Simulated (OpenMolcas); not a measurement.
**Multiconfigurational calculation for Ti³⁺**

- system: Ti³⁺, among 6 point charges of −1 e at 1.87 Å, trigonal prism (D3h), axial distortion 0.99, whose field is part of the energies.
- method: state-averaged SS-CASPT2, IPEA shift 0.25, imaginary shift 0.1 hartree, closed shells 3s 3p correlated, active space 1 electron in the shell 3d, basis ANO-RCC-VDZP, DKH2 scalar Hamiltonian, spin-orbit coupling by RASSI with atomic mean-field integrals (OpenMolcas)

**Input file**
```
&GATEWAY
Coord
1

Ti 0.0 0.0 0.0
Basis=ANO-RCC-VDZP
Group=NoSym
NoMove
AngMom=0.0 0.0 0.0
AMFI
XField
6 Angstrom 0
1.402902 0.000000 1.236433 -1.000000
-0.701451 1.214949 1.236433 -1.000000
-0.701451 -1.214949 1.236433 -1.000000
1.402902 0.000000 -1.236433 -1.000000
-0.701451 1.214949 -1.236433 -1.000000
-0.701451 -1.214949 -1.236433 -1.000000
&SEWARD
&RASSCF
FileOrb=start.orb
Symmetry=1
Spin=2
nActEl=1 0 0
Inactive=9
Ras2=5
CIRoot=5 5 1
SDav=5
CIMx=300
Iter=120 100
PrWF=0.3
OrbListing=Nothing
MaxOrb=0
>>> COPY $Project.JobIph JOB001
&RASSI
NrOfJobIphs=1 5
1 2 3 4 5
IphNames
JOB001
EJob
SpinOrbit
DIPRint=1.0
SOCoupling=1000.0
Subsets=2
Property=9
'ANGMOM' 1 'ANGMOM' 2 'ANGMOM' 3 'MLTPL  1' 1 'MLTPL  1' 2 'MLTPL  1' 3
'AMFI' 1 'AMFI' 2 'AMFI' 3
SOProperty=3
'ANGMOM' 1 'ANGMOM' 2 'ANGMOM' 3
>>> COPY JOB001 $Project.JobIph
&CASPT2
Multistate=5 1 2 3 4 5
NoMult
Frozen=5
IPEA=0.25
Imaginary=0.1
MaxIter=60
WThr=0.0 0.3 0.05
PrWF=0.5
NoMix
```

The file start.orb holds starting orbitals from an earlier step. A driver script formed the levels outside the program, from RASSI's spin-orbit matrix and the CASPT2 energies (for multi-state variants, the effective Hamiltonian), averaged over the components of each term or state. The log and the time are those of the CASPT2 step.

Command:
```bash
OMP_NUM_THREADS=1 MOLCAS_MEM=1689 MOLCAS_PROJECT=a pymolcas a.inp > a.log  # once for each step of the input, in one work folder
```

**The program's output (extracts)**
```
--- CASPT2 ---
Orbital specifications:
      -----------------------

      Symmetry species                           1
                                                 a
      Frozen orbitals                            5
      Inactive orbitals                          4
      Active orbitals                            5
      Secondary orbitals                        20
      Deleted orbitals                           0
      Number of basis functions                 34
Type of calculation                        SS-CASPT2
      Fock operator                              state-specific
      IPEA shift                                 0.25
      Real shift                                 0.00
      Imaginary shift                            0.10
      The input orbitals will be transformed to quasi-canonical
Reference energy:        -856.1901365114
      E2 (Non-variational):      -0.2088980491
      Shift correction:          -0.0000864279
      E2 (Variational):          -0.2089844771
      Total energy:            -856.3991209885
      Residual norm:              0.0000000426
      Reference weight:           0.96070
      Contributions to the CASPT2 correlation energy
      Active & Virtual Only:          0.0000000000
      One Inactive Excited:          -0.0399537545
      Two Inactive Excited:          -0.1689442947
Reference energy:        -856.1901365099
      E2 (Non-variational):      -0.2094163576
      Shift correction:          -0.0000871945
      E2 (Variational):          -0.2095035521
      Total energy:            -856.3996400619
      Residual norm:              0.0000000447
      Reference weight:           0.96049
      Contributions to the CASPT2 correlation energy
      Active & Virtual Only:          0.0000000000
      One Inactive Excited:          -0.0404550578
      Two Inactive Excited:          -0.1689612998
::    CASPT2 Root  1     Total energy:   -856.39912099
::    CASPT2 Root  2     Total energy:   -856.39964006
::    CASPT2 Root  3     Total energy:   -856.38654306
::    CASPT2 Root  4     Total energy:   -856.37250742
::    CASPT2 Root  5     Total energy:   -856.37250723
```

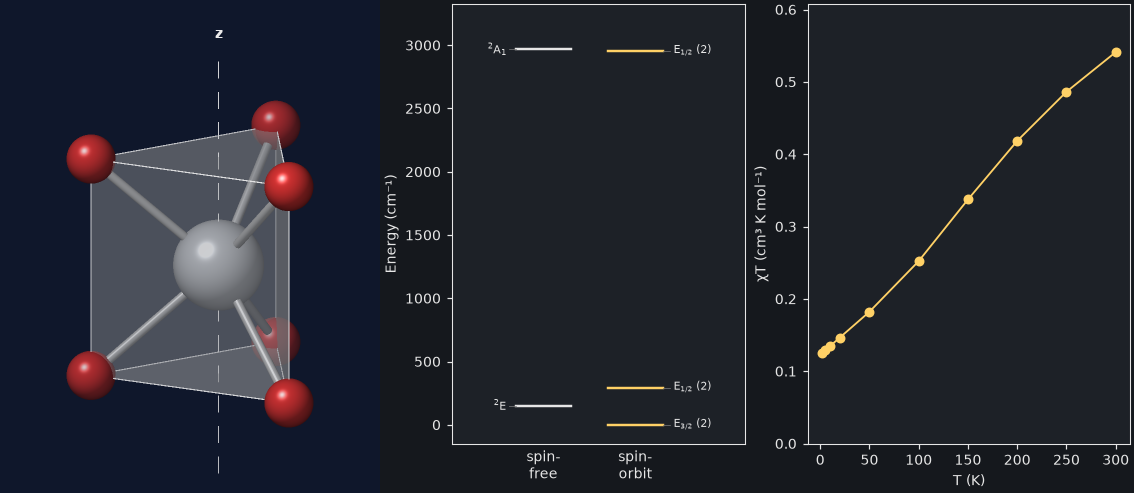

Fig. 1: Ti³⁺ (3d) among 6 point charges of −1 e at 1.87 Å, arranged as: trigonal prism (D3h), axial distortion 0.99, with its levels and susceptibility. Labels give the representation in O, Td, D4 or D3 as the site allows (double group for half-integer spin) where it could be assigned and, in brackets, the degeneracy; spin-free states, where drawn, share the zero of the spin-orbit levels. Powder susceptibility by Van Vleck's formula. The ground level is E₃/₂, a Kramers doublet, 100 % from states of spin multiplicity 2. Its principal g values are 0.00, 0.00 and 1.98, easy-axis. The next level lies at 294 cm⁻¹ (E₁/₂). The lowest spin-free state is ²E, from the free-ion D term; of the same spin there follows at 2,820 cm⁻¹ (²A₁) above it. χT is 0.125 cm³ K mol⁻¹ at 2 K and 0.541 at 300 K, an effective moment of 2.08 μB.

**Results in brief**

```tsv
quantity	value
outcome	converged
energy of the lowest spin-free term	−856.39938 hartree
energy of the lowest spin-orbit level	−856.40006 hartree
CASPT2 correlation energy	−0.2092 hartree
largest spread among components of a term	113.9 cm⁻¹
lowest reference weight	0.960
hardware	1 thread of Arm Neoverse V2, 24 GiB of memory available, shared host
```

**Remarks**

The components of ²E, which symmetry makes degenerate, are split by 114 cm⁻¹ in CASPT2. This is an artefact; the levels of such states rest on averages and are uncertain by about as much. Caveats: point charges lack covalency, field too small at true ligand charges.

Time and hardware: the OpenMolcas run behind this needed 0.47 s of wall time on one thread of Arm Neoverse V2. The machine was shared, so the time is rough.
